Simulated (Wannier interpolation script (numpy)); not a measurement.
# Spin Hall conductivity of AgAu

AgAu, trigonal, space group R3̄m (No. 166), with a = 2.915 Å and c = 14.192 Å. The run is a PBEsol calculation with spin–orbit coupling in the unnamed code; Wannier functions (6 × 6 × 6 k-points) carry it to the 48 × 48 × 48 points of the sum, with Fermi occupations at 100 K. In σ^z_xy the upper letter is the direction of the spin, the lower ones those of current and field. The unit, (ħ/e) S/cm, gives half the numbers of ħ/2e. Here x lies along a and z along c.

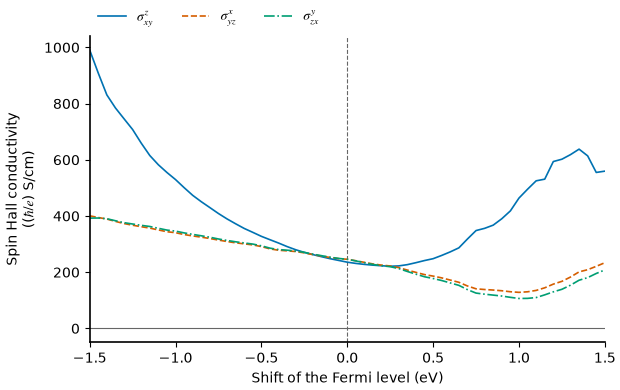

At the Fermi level the component σ^z_xy is 236 (ħ/e) S/cm. Moving the Fermi level by 0.1 eV either way leaves it at 228 to 248 (ħ/e) S/cm. σ^z_xy keeps its sign over the range shown. σ^z_xy lies farthest from zero at −1.50 eV, the edge of the range, with 991 (ħ/e) S/cm. Quantum ESPRESSO, with its own potentials, gives 231 (ħ/e) S/cm for the same cell (σ^z_xy). Small kinks in the curve can come from the finite mesh. The other components shown are σ^x_yz = 246 and σ^y_zx = 246 (ħ/e) S/cm at the Fermi level. Shifting the Fermi level leaves the bands as they are, which real doping does only roughly. Only the intrinsic part is computed, which comes from the bands of the perfect crystal; scattering at impurities adds to it in experiment. The structure is taken as given: this run doesn't tell whether it is the form that the compound takes at room conditions.

Run time: 2.3 min on 2 threads of Arm Neoverse N1, shared host (Wannier interpolation script, sums over meshes up to 48×48×48, PBEsol, spin-orbit, AgAu, 2 atoms, k-mesh 6×6×6, cutoff 420 eV). The earlier runs whose files it reads are not counted.
